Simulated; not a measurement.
**GdZn (Pm-3m): cell relaxations under several functionals from a Python script**

Wanted for GdZn (Pm-3m): cell relaxations under several functionals.

Program: an electronic-structure code through its Python package. The levels of theory stand in the script. These are calculated values, not measurements.

## 1. The structure

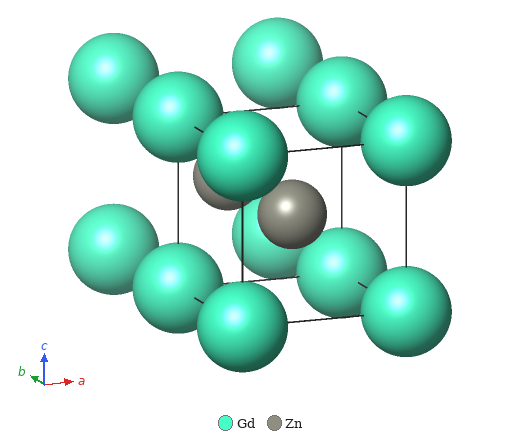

The structure that the script starts from, seen slightly off an axis (gadolinium teal, zinc grey). 1×2×1 cells are drawn. Atoms on cell faces are repeated.

The script reads POSCAR_gdzn:

```text
GdZn
1.0
   3.61800000    0.00000000    0.00000000
   0.00000000    3.61800000    0.00000000
   0.00000000    0.00000000    3.61800000
Gd Zn
1 1
Direct
   0.00000000    0.00000000    0.00000000
   0.50000000    0.50000000    0.50000000
```

## 2. The script

The input, lattice_gdzn.py:

```python
"""How the lattice of GdZn depends on the functional."""

from dataclasses import dataclass
import warnings

import dft as az
from ase.io import read
import numpy as np


@dataclass
class Options:
    occupations: str = "fermi_dirac"
    smearing_width: float = 0.2
    kmesh: tuple[int, ...] = (4, 4, 4)
    scf_tol: float = 1e-09
    max_scf: int = 100
    cutoff: int = 320
    fmax: float = 0.05


opts = Options()

def edges_and_angles(cell):
    cell = np.asarray(cell)
    a, b, c = np.linalg.norm(cell, axis=1)
    cosines = cell[1] @ cell[2] / (b * c), cell[0] @ cell[2] / (a * c), cell[0] @ cell[1] / (a * b)
    return (a, b, c, *np.degrees(np.arccos(cosines)))

warnings.simplefilter("ignore", az.DeckWarning)

atoms = read("POSCAR_gdzn", format="vasp")
xtal = az.Crystal.from_ase(atoms).moments(Gd=4.9)

base = (
    xtal.calculation()
    .occupations(opts.occupations, width=opts.smearing_width)
    .kpoints(*opts.kmesh, center="gamma")
    .scf(tolerance=opts.scf_tol, max_iterations=opts.max_scf, self_checks="low")
    .basis(opts.cutoff)  # a bare number is in eV
    .spin("collinear")  # two spin channels
    .accuracy("medium")  # preset for grids and thresholds
    .relax(cell=True, force_tolerance=opts.fmax, max_displacement=0.3)  # relax until the tolerances are met
)

levels = [("lda", "none"), ("pbesol", "none"), ("pbesol", "d3bj")]
print("level            a       b       c    alpha   beta  gamma  V/atom  steps")
for name, dispersion in levels:
    seen = []
    run = base.functional(name, dispersion=dispersion).session().plan()
    result = run.execute(on_event=lambda e: seen.append(e) if e["event"] == "relax_step" else None)
    cell = result.lattice.cell_ang
    label = name if dispersion == "none" else f"{name}+{dispersion}"
    print("{:13s} {:7.4f} {:7.4f} {:7.4f} {:6.2f} {:6.2f} {:6.2f}".format(label, *edges_and_angles(cell)), f"{abs(np.linalg.det(cell)) / len(result.lattice.sites):7.3f} {len(seen):5d}")
```

## 3. The calls as engine input

The engine receives this input (first run):

```yaml
crystal:
  lattice:
    - [3.618, 0.0, 0.0]
    - [0.0, 3.618, 0.0]
    - [0.0, 0.0, 3.618]
  atoms:
    - { symbol: Gd, position: [0.0, 0.0, 0.0] }
    - { symbol: Zn, position: [0.5, 0.5, 0.5] }
accuracy: medium
basis:
  ecutwfc: 320.0
kpoints:
  mp_grid:
    grid: [4, 4, 4]
    shift: [0.0, 0.0, 0.0]
hamiltonian:
  xc: lda
  dispersion: none
magnetization:
  spin_polarized: true
  per_species:
    Gd: 4.9
scf:
  max_iter: 100
  self_checks: low
  convergence:
    dr2_threshold: 1.0e-09
  occupations:
    method: fermi_dirac
    width: 0.2
relax:
  f_tol: 0.05
  max_displacement: 0.3
  cell: {}
```

## 4. Launch

Started as:

```
> python lattice_gdzn.py
```

The log of the run:

```text
level            a       b       c    alpha   beta  gamma  V/atom  steps
lda            3.4912  3.4912  3.4912  90.00  90.00  90.00  21.276    12
pbesol         3.5412  3.5412  3.5412  90.00  90.00  90.00  22.204    12
pbesol+d3bj    3.4721  3.4721  3.4721  90.00  90.00  90.00  20.929    12
```

It took 54 s on 1 thread of Arm Neoverse V1, shared host; peak memory 0.46 GiB.

## 5. Inputs of later runs

The engine's inputs for the other runs:

Run 2, against run 1:

```diff
@@ -17 +17 @@
-  xc: lda
+  xc: pbesol
```

Run 3, against run 1:

```diff
@@ -17,2 +17,2 @@
-  xc: lda
-  dispersion: none
+  xc: pbesol
+  dispersion: d3bj
```

A comment line of the script is reworded here; the code is as run.

## 6. Run by run

From the records of these 3 runs:

```
run  functional  dispersion  energy (eV/atom)  final volume (Å³/atom)  pressure (GPa)  moment (μB/cell)  SCF cycles in all  CPU time (s)
  1         lda        none        -6186.8941                   21.28           -0.04              7.20                114            17
  2      pbesol        none        -6254.7776                   22.20           -0.02              7.29                115            18
  3      pbesol        d3bj        -6255.2563                   20.93           -0.05              7.27                120            18
```

Energies are free energies F = E - TS of the smeared occupations. Totals hang on method, basis and potentials, so only like runs compare.

## 7. How the relaxation of run 1 went

Step by step:

```csv
step,E - E(step 1) (eV/cell),largest force component (eV/Å),pressure (GPa),volume (Å³)
1,0.0000,0.0000,-5.41,47.36
2,-0.1923,0.0000,4.93,41.80
3,-0.1480,0.0000,0.12,44.28
4,-0.1459,0.0000,0.00,44.34
5,-0.0898,0.0000,-2.54,44.34
6,-0.1399,0.0000,-0.08,42.98
7,-0.1410,0.0000,0.00,42.94
8,-0.0976,0.0000,-0.62,42.94
9,-0.1093,0.0000,0.00,42.60
10,-0.1001,0.0000,-0.09,42.60
11,-0.1018,0.0000,0.00,42.55
12,-0.1018,0.0000,-0.04,42.55
```

Step 1 is the start. Steps 5, 8, 10, 12 each repeat the geometry before them on a plane-wave basis chosen anew, so the energy can jump there without any move. The walk judges its steps with a correction for the finite basis (Pulay term) that this column leaves out, so accepted steps can climb here and lower ones be refused. The cutoff lies under the recommended one, as the log warns, so the cell and pressures carry a basis error.

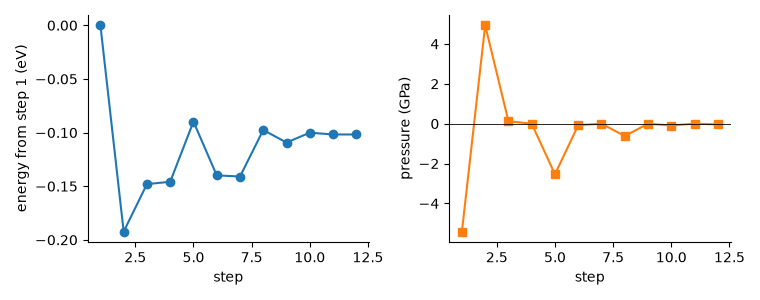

Energy and pressure along the relaxation.

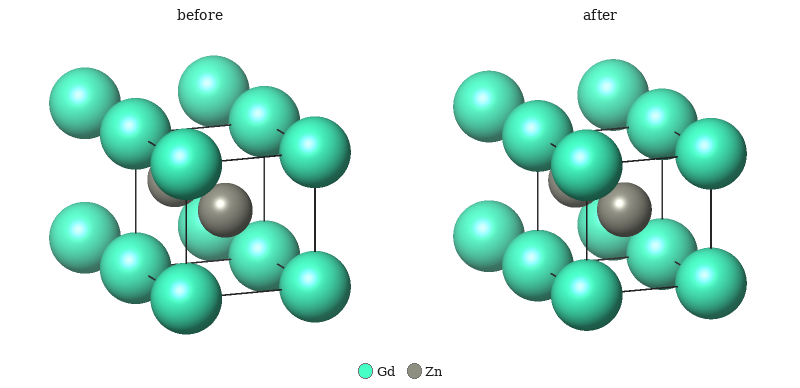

The structure before (left) and after (right) the relaxation, drawn at the same scale.

|  | before | after | change |
| --- | --- | --- | --- |
| a (Å) | 3.618 | 3.491 | -3.5 % |
| b (Å) | 3.618 | 3.491 | -3.5 % |
| c (Å) | 3.618 | 3.491 | -3.5 % |
| volume (Å³/atom) | 23.68 | 21.28 | -10.2 % |
| shortest distance (Å) | 3.133 | 3.023 | -3.5 % |
| space group (0.01 Å) | Pm-3m | Pm-3m | same |

The run keeps the 48 symmetry operations of the start, so it could not have lowered the symmetry.

## 8. How the relaxation of run 3 went

The steps of the relaxation:

| step | energy from step 1 (eV/cell) | largest force component (eV/Å) | pressure (GPa) | volume (Å³) |
| --- | --- | --- | --- | --- |
| 1 | 0.0000 | 0.0000 | -6.23 | 47.36 |
| 2 | -0.2253 | 0.0000 | 5.46 | 41.00 |
| 3 | -0.1811 | 0.0000 | 0.12 | 43.75 |
| 4 | -0.1790 | 0.0000 | 0.00 | 43.81 |
| 5 | -0.1061 | 0.0000 | -2.71 | 43.81 |
| 6 | -0.1644 | 0.0000 | 0.12 | 42.34 |
| 7 | -0.1627 | 0.0000 | 0.00 | 42.39 |
| 8 | -0.1255 | 0.0000 | -0.81 | 42.39 |
| 9 | -0.1404 | 0.0000 | -0.02 | 41.98 |
| 10 | -0.1317 | 0.0000 | -0.22 | 41.98 |
| 11 | -0.1358 | 0.0000 | 0.01 | 41.86 |
| 12 | -0.1298 | 0.0000 | -0.05 | 41.86 |

Step 1 is the start. Steps 5, 8, 10, 12 each repeat the geometry before them on a plane-wave basis chosen anew, so the energy can jump there without any move. The walk judges its steps with a correction for the finite basis (Pulay term) that this column leaves out, so accepted steps can climb here and lower ones be refused. The cutoff lies under the recommended one, as the log warns, so the cell and pressures carry a basis error.

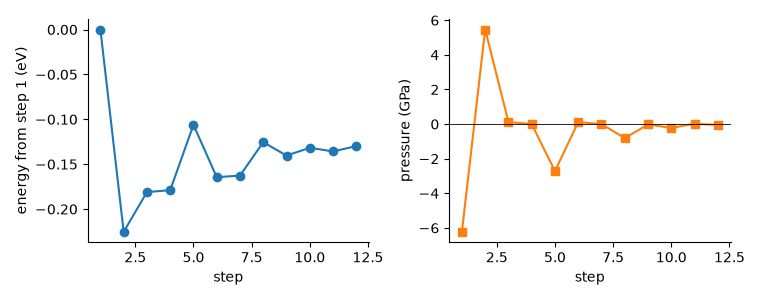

Energy and pressure along the relaxation.

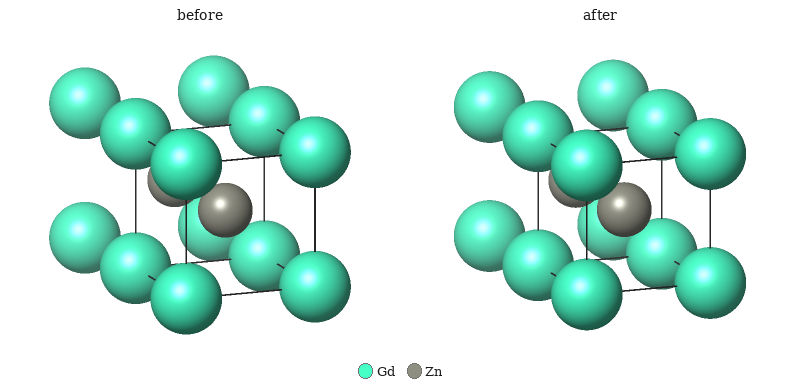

The structure before (left) and after (right) the relaxation, drawn at the same scale.

|  | before | after | change |
| --- | --- | --- | --- |
| a (Å) | 3.618 | 3.472 | -4.0 % |
| b (Å) | 3.618 | 3.472 | -4.0 % |
| c (Å) | 3.618 | 3.472 | -4.0 % |
| volume (Å³/atom) | 23.68 | 20.93 | -11.6 % |
| shortest distance (Å) | 3.133 | 3.007 | -4.0 % |
| space group (0.01 Å) | Pm-3m | Pm-3m | same |

The run keeps the 48 symmetry operations of the start, so it could not have lowered the symmetry.

## 9. Results

| quantity | value |
| --- | --- |
| runs compared | 3 |
| GdZn (run 1): relaxed volume, space group | 21.28 Å³/atom, Pm-3m |
| GdZn (run 2): relaxed volume, space group | 22.20 Å³/atom, Pm-3m |
| GdZn (run 3): relaxed volume, space group | 20.93 Å³/atom, Pm-3m |

In words: Runs 1, 2, 3: each has a cutoff under the recommended one, so what rests on them isn't a property of the system. From smallest to largest: PBEsol+D3BJ (20.93 Å³ an atom, -11.6 % against the start), LDA (21.28 Å³ an atom, -10.2 % against the start) and PBEsol (22.20 Å³ an atom, -6.2 % against the start). The spread is 6.1 % in volume. The cutoff lies under the one recommended for these potentials. Open f shells: without a Hubbard U, without spin-orbit coupling; the state reached hangs on the start and needn't be the lowest. Forces vanish by symmetry, so the ions can't move, and the end may be a saddle. For a metal this k-point mesh is coarse: on a finer one energies can move by several to tens of meV an atom and pressures by half a GPa or more, differences at one mesh by less. The program warned that this SCF threshold is loose for forces or stresses. The script silences the warnings on its input, which a real study should read.
